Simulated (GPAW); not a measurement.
## Optical spectrum of IrO2, level by level

How far do the settings move the optical read-outs of IrO2? The cell comes from an older database entry, whose edges can differ from later determinations, mostly by under a per cent.

Main program and level: GPAW 26.7.0; DFT, LDA, plane-wave PAW (GPAW data sets), scalar-relativistic, RPA, optical limit.

**1. Set-up**

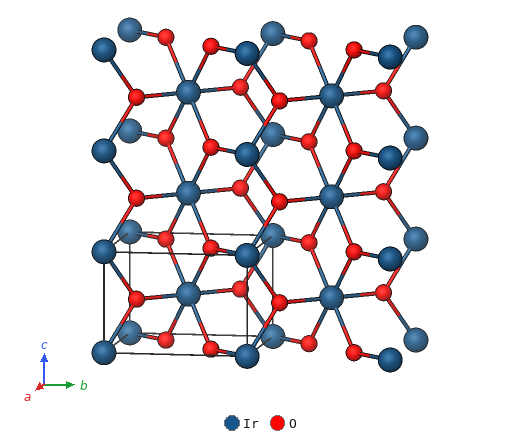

The cell as given, slightly off an axis (iridium blue, oxygen red). 1×2×3 cells are drawn. Some periodic images of atoms are drawn too.

**2. Ground state**

First the ground state: is it a metal or has it a gap?

This step: DFT, LDA, plane-wave PAW (GPAW data sets), scalar-relativistic, ground state (GPAW 26.7.0).

Contents of gs.py:

```python
from ase import Atoms
from ase.dft.bandgap import bandgap
from gpaw import GPAW, PW, FermiDirac

atoms = Atoms(['Ir', 'Ir', 'O', 'O', 'O', 'O'],
              cell=[[4.505100000000, 0.000000000000, 0.000000000000],
                    [0.000000000000, 4.505100000000, 0.000000000000],
                    [0.000000000000, 0.000000000000, 3.158600000000]],
              scaled_positions=[[0.500000000000, 0.500000000000, 0.500000000000],
                                [0.000000000000, 0.000000000000, 0.000000000000],
                                [0.807700000000, 0.192300000000, 0.500000000000],
                                [0.692300000000, 0.692300000000, 0.000000000000],
                                [0.192300000000, 0.807700000000, 0.500000000000],
                                [0.307700000000, 0.307700000000, 0.000000000000]],
              pbc=[True, True, True])
atoms.calc = GPAW(mode=PW(400), xc='LDA', kpts={'size': (5, 5, 7), 'gamma': True},
                  occupations=FermiDirac(0.05), maxiter=150, txt='gs.txt')
print('energy (eV)', atoms.get_potential_energy())
print('Fermi level (eV)', atoms.calc.get_fermi_level())
print('valence electrons', atoms.calc.get_number_of_electrons())
print('gap (eV)', bandgap(atoms.calc, output=None)[0])
print('direct gap (eV)', bandgap(atoms.calc, direct=True, output=None)[0])
atoms.calc.write('gs.gpw')
```

Launch:

```sh
$ OMP_NUM_THREADS=1 python gs.py
```

Numbers of over 12 decimals in the logs are rounded to 6 here.

What it wrote:

```text
__  _  _
 | _ |_)|_||  |
 |__||  | ||/\| - 26.7.0

Versions:
  Python: 3.12.14
  ASE:    3.29.0
  Numpy:  2.5.5
  Scipy:  1.18.1
  Libxc:  7.0.0

Input parameters:
  mode=PW(ecut=400.0),
  kpts=MonkhorstPack(size=(5, 5, 7), gamma=True),
  maxiter=150,
  occupations=Occupations(name='fermi-dirac', width=0.05, fixmagmom=False),
  xc=XC(name='LDA')

Diagonalizing LCAO Hamiltonian
Converting LCAO to pw mode
[...]
|          0 |       -41.909 |     2.000 |
|        ... |               |           |
|         19 |         5.610 |     2.000 |
|         20 |         5.610 |     2.000 |
[...]
|         34 |        16.727 |     0.000 |
|        ... |               |           |
|         36 |        25.020 |     0.000 |

No gap
No difference between direct/indirect transitions

--- standard output ---
energy (eV) -43.625940
Fermi level (eV) 8.618232
valence electrons 54.0
gap (eV) 0.0
direct gap (eV) 0.0
[key lines of the parts left out:]
Converged in 11 steps
Free energy:     -43.642639
dipole moment: (-16.424313, -16.424313, -29.370316)  # |e|*Ang
```

Wall time 33 s (1 thread of Arm Neoverse V1, shared host); peak memory 0.18 GiB.

This run has no spin polarisation, although Ir can carry a moment.

Read-outs, printed or worked out from the files:

```
energy       : -43.63 eV
Fermi energy : 8.618 eV
electrons    : 54
```

There are states at the Fermi level within the smearing, so the occupations stay smeared and the carriers get a Drude term.

**3. Bands for the response**

At the fixed density, many empty bands are solved on the mesh of the response, since the spectrum sums over them.

This step: DFT, LDA, plane-wave PAW (GPAW data sets), scalar-relativistic, bands at fixed density (GPAW 26.7.0).

Contents of nscf.py:

```python
from ase.dft.bandgap import bandgap
from gpaw import GPAW, FermiDirac

calc = GPAW('gs.gpw').fixed_density(kpts={'size': (8, 8, 12), 'gamma': True}, nbands=56, convergence={'bands': 50},
                                    occupations=FermiDirac(0.05), txt='nscf.txt')
print('gap (eV)', bandgap(calc, output=None)[0])
print('direct gap (eV)', bandgap(calc, direct=True, output=None)[0])
print('top band over the Fermi level (eV)', min(calc.get_eigenvalues(kpt=k)[49] for k in range(len(calc.get_ibz_k_points()))) - calc.get_fermi_level())
calc.write('full.gpw', mode='all')
```

Launch:

```sh
$ OMP_NUM_THREADS=1 python nscf.py
```

What it wrote:

```text
Diagonalizing LCAO Hamiltonian
Converting LCAO to pw mode
convergence criteria:
- Maximum integral of absolute [eigenst]ate change: 4e-08 eV^2 / valence electron
maximum number of iterations: 150

SCF iterations
|iter     |      energy | eigst |  dens |
|iter:   1||             | +2.52 |       |
|iter:   2||             | +1.42 |       |
|iter:   3||             | +0.24 |       |
[...]
|iter:  11||             | -6.68 |       |
|iter:  12||             | -7.28 |       |
|iter:  13||             | -7.85c|       |
SCF steps: 13
  __  _  _
 | _ |_)|_||  |
 |__||  | ||/\| - 26.7.0

Versions:
  Python: 3.12.14
  ASE:    3.29.0
  Numpy:  2.5.5
  Scipy:  1.18.1
  Libxc:  7.0.0

Input parameters:
  mode=PW(ecut=400.0),
  convergence={'bands': 50},
  gpts=array([21, 21, 15]),
  kpts=MonkhorstPack(size=(8, 8, 12), gamma=True),
  maxiter=150,
  nbands=56,
  occupations=Occupations(name='fermi-dirac', width=0.05, fixmagmom=False),
  parallel={},
  xc=XC(name='LDA')

--- standard output ---
gap (eV) 0.0
direct gap (eV) 0.0
top band over the Fermi level (eV) 22.150282
```

Elapsed: 3.4 min, on 1 thread; peak memory 0.37 GiB.

**4. Dielectric function, RPA**

Transitions between filled and empty bands, summed over the zone, give the optical response, so mesh, band count and broadening shape it.

The induced potential is part of this response.

This step: DFT, LDA, plane-wave PAW (GPAW data sets), scalar-relativistic, RPA, optical limit (GPAW 26.7.0).

Contents of df.py:

```python
from gpaw.response.df import DielectricFunction

df = DielectricFunction('full.gpw', frequencies={'type': 'nonlinear', 'domega0': 0.03, 'omega2': 8},
                        ecut=50,
                        eta=0.15,
                        nbands=50,
                        rate=0.05,
                        txt='df.txt')
for direction in ['x', 'z']:
    df.get_dielectric_function(xc='RPA', direction=direction, filename=f'df_{direction}.csv')
```

Launch:

```sh
$ OMP_NUM_THREADS=1 python df.py
```

What it wrote:

```text
Using integrator: PointIntegrator
NonLinearFrequencyDescriptor(from 0.000 to 76.487 eV, 515 points)
Nonperiodic BCs:  [False False False]
Using integrator: PointIntegrator
NonLinearFrequencyDescriptor(from 0.000 to 76.487 eV, 515 points)
Nonperiodic BCs:  [False False False]
Using integrator: PointIntegrator

Calculating chi0 body with:
    Ground state adapter containing:
    Number of spins: 1
    Number of kpoints: 768
    Number of irreducible kpoints: 147
    Number of completely occupied states: 25
    Number of partially occupied states: 28

[...]
Integral kind: spectral function wings

Calculating drude chi0 with:
    Number of frequency points:515
    Plasma frequency decay rate: 0.05 eV

    Ground state adapter containing:
    Number of spins: 1
    Number of kpoints: 768
    Number of irreducible kpoints: 147
    Number of completely occupied states: 25
    Number of partially occupied states: 28

Symmetries of q_c:
    Direct symmetries (Uq -> q): 8
    Indirect symmetries (TUq -> q): 0
In total 8 allowed symmetries.

147 groups of equivalent kpoints. 80.859375% reduction.

Integral kind: intraband
Plasma frequency:
[[3.22+0.j 0.08-0.j 0.  +0.j]
 [0.08-0.j 3.22+0.j 0.  +0.j]
 [0.  +0.j 0.  +0.j 2.69+0.j]]
```

Wall time 40 s (1 thread); peak memory 0.3 GiB.

The Im ε has structure finer than the step of the table below, so its rows give means over 1 eV, whole bins alone (the curve runs from 0.305 to 22.0 eV). Peaks (eV: height): E ∥ x 3.4: 5.99, 4.5: 5.38, 6.9: 6.71; E ∥ z 6.2: 8.73.

Sum at mesh points, not converged in k. Table of Im ε by photon energy; means over each step:

```
photon energy (eV)  E ∥ x  E ∥ z
                 1   6.09   12.1
                 2   2.86   4.04
                 3   5.40   2.70
                 4   4.81   4.33
                 5   4.82   6.82
                 6   4.70   7.98
                 7   6.22   7.70
                 8   3.75   5.41
                 9   2.80   4.12
                10   2.04   2.86
                11   2.18   1.96
                12   2.27   1.75
                13   1.91   1.34
                14   1.95   1.43
                15   1.92   1.77
                16   1.98   2.40
                17   1.82   2.60
                18   1.84   2.15
                19   1.46   1.73
                20   1.29   1.37
                21   1.19   1.13
```

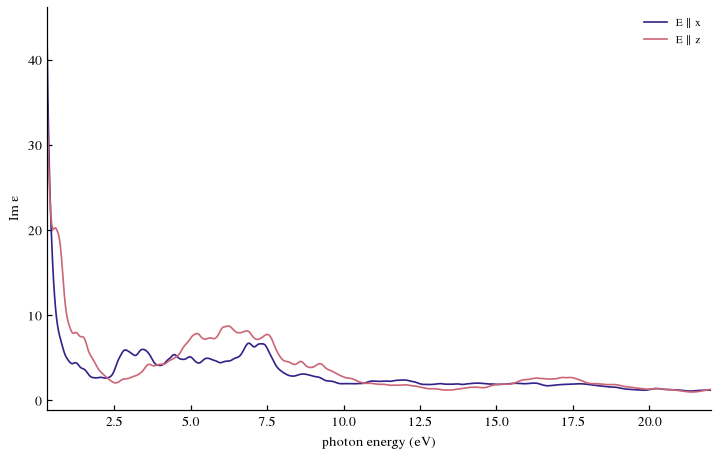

Im ε, plotted against photon energy.

**5. ALDA kernel**

ALDA on top of RPA lets exchange and correlation respond too.

This step: DFT, LDA, plane-wave PAW (GPAW data sets), scalar-relativistic, linear-response TDDFT with the ALDA kernel, optical limit (GPAW 26.7.0).

df.py: that of step 4 with these lines changed.

```diff
@@ -8,3 +8,3 @@
                         txt='df.txt')
-for direction in ['x', 'z']:
-    df.get_dielectric_function(xc='RPA', direction=direction, filename=f'df_{direction}.csv')
+for direction in ['x']:
+    df.get_dielectric_function(xc='ALDA', direction=direction, filename=f'df_{direction}.csv')
```

Launch:

```sh
$ OMP_NUM_THREADS=1 python df.py
```

What it wrote:

```text
Using integrator: PointIntegrator
NonLinearFrequencyDescriptor(from 0.000 to 76.487 eV, 515 points)
Nonperiodic BCs:  [False False False]
Using integrator: PointIntegrator
NonLinearFrequencyDescriptor(from 0.000 to 76.487 eV, 515 points)
Nonperiodic BCs:  [False False False]
Using integrator: PointIntegrator

Calculating chi0 body with:
    Ground state adapter containing:
    Number of spins: 1
    Number of kpoints: 768
    Number of irreducible kpoints: 147
    Number of completely occupied states: 25
    Number of partially occupied states: 28

[...]
Integral kind: spectral function wings

Calculating drude chi0 with:
    Number of frequency points:515
    Plasma frequency decay rate: 0.05 eV

    Ground state adapter containing:
    Number of spins: 1
    Number of kpoints: 768
    Number of irreducible kpoints: 147
    Number of completely occupied states: 25
    Number of partially occupied states: 28

Symmetries of q_c:
    Direct symmetries (Uq -> q): 8
    Indirect symmetries (TUq -> q): 0
In total 8 allowed symmetries.

147 groups of equivalent kpoints. 80.859375% reduction.

Integral kind: intraband
Plasma frequency:
[[3.22+0.j 0.08-0.j 0.  +0.j]
 [0.08-0.j 3.22+0.j 0.  +0.j]
 [0.  +0.j 0.  +0.j 2.69+0.j]]
```

The job ended after 42 s (1 thread; peak memory 0.74 GiB).

The Im ε has structure finer than the step of the table below, so its rows give means over 1 eV, whole bins alone (the curve runs from 0.305 to 22.0 eV). Peaks (eV: height): base run 3.4: 5.99, 4.5: 5.38, 6.9: 6.71; ALDA kernel 3.4: 5.97, 4.5: 5.39, 6.9: 6.67.

The runs together. Table of Im ε by photon energy; means over each step:

```
photon energy (eV)  base run  ALDA kernel
                 1      6.09         6.09
                 2      2.86         2.86
                 3      5.40         5.39
                 4      4.81         4.81
                 5      4.82         4.85
                 6      4.70         4.70
                 7      6.22         6.18
                 8      3.75         3.72
                 9      2.80         2.84
                10      2.04         2.10
                11      2.18         2.30
                12      2.27         2.34
                13      1.91         1.97
                14      1.95         2.04
                15      1.92         1.99
                16      1.98         2.08
                17      1.82         1.92
                18      1.84         1.93
                19      1.46         1.53
                20      1.29         1.39
                21      1.19         1.21
```

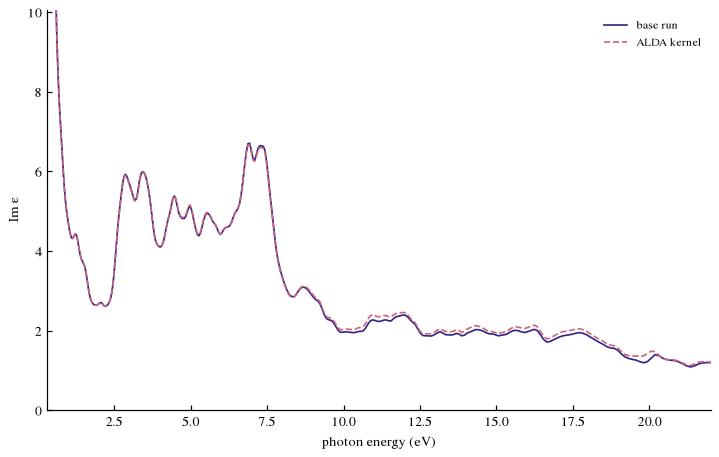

Im ε against photon energy.

**6. Fewer bands**

Transitions reach only as high as the empty bands summed, and the bands left out also lower the static response.

This step: DFT, LDA, plane-wave PAW (GPAW data sets), scalar-relativistic, RPA, optical limit (GPAW 26.7.0).

Contents of df.py:

```python
from gpaw.response.df import DielectricFunction

df = DielectricFunction('full.gpw', frequencies={'type': 'nonlinear', 'domega0': 0.03, 'omega2': 8},
                        ecut=50,
                        eta=0.15,
                        nbands=34,
                        rate=0.05,
                        txt='df.txt')
for direction in ['x']:
    df.get_dielectric_function(xc='RPA', direction=direction, filename=f'df_{direction}.csv')
```

Launch:

```sh
$ OMP_NUM_THREADS=1 python df.py
```

What it wrote:

```text
Using integrator: PointIntegrator
NonLinearFrequencyDescriptor(from 0.000 to 61.537 eV, 491 points)
Nonperiodic BCs:  [False False False]
Using integrator: PointIntegrator
NonLinearFrequencyDescriptor(from 0.000 to 61.537 eV, 491 points)
Nonperiodic BCs:  [False False False]
Using integrator: PointIntegrator

Calculating chi0 body with:
    Ground state adapter containing:
    Number of spins: 1
    Number of kpoints: 768
    Number of irreducible kpoints: 147
    Number of completely occupied states: 25
    Number of partially occupied states: 28

[...]
Integral kind: spectral function wings

Calculating drude chi0 with:
    Number of frequency points:491
    Plasma frequency decay rate: 0.05 eV

    Ground state adapter containing:
    Number of spins: 1
    Number of kpoints: 768
    Number of irreducible kpoints: 147
    Number of completely occupied states: 25
    Number of partially occupied states: 28

Symmetries of q_c:
    Direct symmetries (Uq -> q): 8
    Indirect symmetries (TUq -> q): 0
In total 8 allowed symmetries.

147 groups of equivalent kpoints. 80.859375% reduction.

Integral kind: intraband
Plasma frequency:
[[3.22+0.j 0.08-0.j 0.  +0.j]
 [0.08-0.j 3.22+0.j 0.  +0.j]
 [0.  +0.j 0.  +0.j 2.69+0.j]]
```

Elapsed: 21 s, on 1 thread; peak memory 0.3 GiB.

The runs together. The Im ε by photon energy; read off at these points:

```
photon energy (eV)  base run  fewer bands
               1.0      4.73         4.73
               2.0      2.68         2.69
               2.9      5.90         5.89
               3.0      5.70         5.68
               3.4      5.96         5.91
               4.0      4.11         4.09
               4.5      5.33         5.33
               5.0      5.09         5.13
               5.6      4.92         4.97
               6.0      4.44         4.45
               7.0      6.48         6.37
               8.0      3.35            -
               9.0      2.86            -
              10.0      1.97            -
              11.0      2.26            -
              12.0      2.39            -
              13.0      1.91            -
              14.0      1.91            -
              15.0      1.89            -
              16.0      1.97            -
              17.0      1.82            -
              18.0      1.87            -
              19.0      1.48            -
              20.0      1.27            -
              21.0      1.20            -
              22.0      1.20            -
```

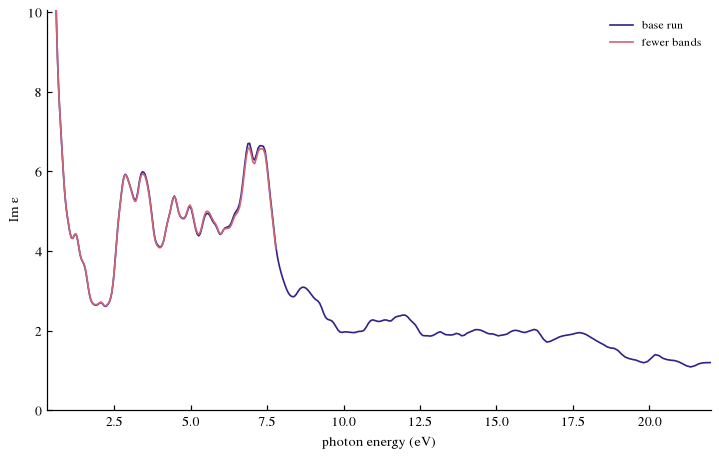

Im ε against photon energy.

**7. Carrier damping, 0.4 eV**

The Drude term's damping is changed.

df.py: that of step 6 with these lines changed.

```diff
@@ -5,4 +5,4 @@
                         eta=0.15,
-                        nbands=34,
-                        rate=0.05,
+                        nbands=50,
+                        rate=0.4,
                         txt='df.txt')
```

Launch:

```sh
$ OMP_NUM_THREADS=1 python df.py
```

What it wrote:

```text
Using integrator: PointIntegrator
NonLinearFrequencyDescriptor(from 0.000 to 76.487 eV, 515 points)
Nonperiodic BCs:  [False False False]
Using integrator: PointIntegrator
NonLinearFrequencyDescriptor(from 0.000 to 76.487 eV, 515 points)
Nonperiodic BCs:  [False False False]
Using integrator: PointIntegrator

Calculating chi0 body with:
    Ground state adapter containing:
    Number of spins: 1
    Number of kpoints: 768
    Number of irreducible kpoints: 147
    Number of completely occupied states: 25
    Number of partially occupied states: 28

[...]
Integral kind: spectral function wings

Calculating drude chi0 with:
    Number of frequency points:515
    Plasma frequency decay rate: 0.4 eV

    Ground state adapter containing:
    Number of spins: 1
    Number of kpoints: 768
    Number of irreducible kpoints: 147
    Number of completely occupied states: 25
    Number of partially occupied states: 28

Symmetries of q_c:
    Direct symmetries (Uq -> q): 8
    Indirect symmetries (TUq -> q): 0
In total 8 allowed symmetries.

147 groups of equivalent kpoints. 80.859375% reduction.

Integral kind: intraband
Plasma frequency:
[[3.22+0.j 0.08-0.j 0.  +0.j]
 [0.08-0.j 3.22+0.j 0.  +0.j]
 [0.  +0.j 0.  +0.j 2.69+0.j]]
```

Wall time 39 s (1 thread); peak memory 0.3 GiB.

The runs together. The Im ε by photon energy; read off at these points:

| photon energy (eV) | base run | carrier damping, 0.4 eV |
| --- | --- | --- |
| 1.0 | 4.73 | - |
| 2.0 | 2.68 | 3.51 |
| 2.9 | 5.90 | 6.19 |
| 3.0 | 5.70 | 5.95 |
| 3.4 | 5.96 | 6.14 |
| 4.0 | 4.11 | 4.22 |
| 4.5 | 5.33 | 5.41 |
| 5.0 | 5.09 | 5.15 |
| 5.6 | 4.92 | 4.96 |
| 6.0 | 4.44 | 4.47 |
| 7.0 | 6.48 | 6.50 |
| 8.0 | 3.35 | 3.37 |
| 9.0 | 2.86 | 2.87 |
| 10.0 | 1.97 | 1.97 |
| 11.0 | 2.26 | 2.27 |
| 12.0 | 2.39 | 2.39 |
| 13.0 | 1.91 | 1.92 |
| 14.0 | 1.91 | 1.92 |
| 15.0 | 1.89 | 1.89 |
| 16.0 | 1.97 | 1.97 |
| 17.0 | 1.82 | 1.82 |
| 18.0 | 1.87 | 1.87 |
| 19.0 | 1.48 | 1.48 |
| 20.0 | 1.27 | 1.27 |
| 21.0 | 1.20 | 1.20 |
| 22.0 | 1.20 | 1.20 |

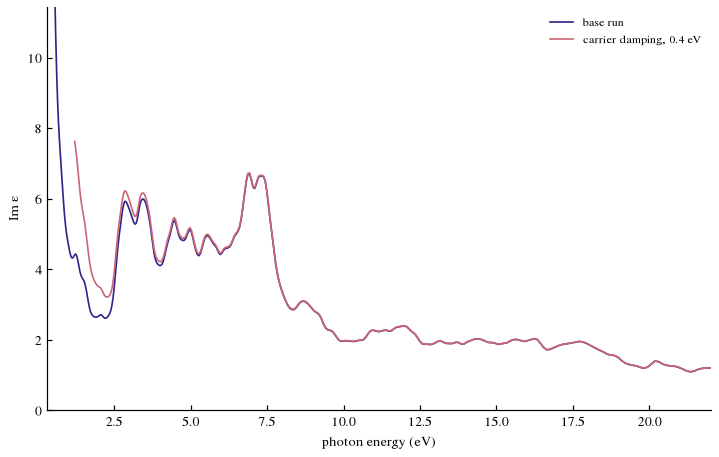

Im ε against photon energy.

**8. Summary of results**

**Reading.** The carriers' damping of 0.05 eV is typed, not computed; it shapes the response at the lowest energies. The run has no spin polarisation; magnetic order or correlation, untested here, could change the spectrum. Spin-orbit coupling is left out although heavy atoms are present. The curves end at 22 eV, about where the summed bands run out. In this version of GPAW the matrix elements of the optical limit are incomplete, which can lower ε − 1 by up to a tenth where first-row anions or d states rule, and shift it by more in d metals. GPAW's carrier term has the form −ωp²/(ω + i·rate)², which damps like twice the rate and fails at low energy, so the curves leave the lowest energies out. In the base run the sum runs over mesh points 0.17 Å⁻¹ apart with no interpolation, so peaks are partly noise of the mesh, and the Drude plasma energy, a sum over the Fermi surface, isn't converged.

[Machine, clock and banner lines and Python warnings are left out of the logs.]

[Logs are printed without paths, hosts, clocks, repeated set-up lines and the standing remarks that a program may print on its own settings, such as how far it seeks lower states.]

[Hosts, paths, dates, database ids (printed as entryN), source tags and the programs' standing remarks are cut or masked in the printed files.]
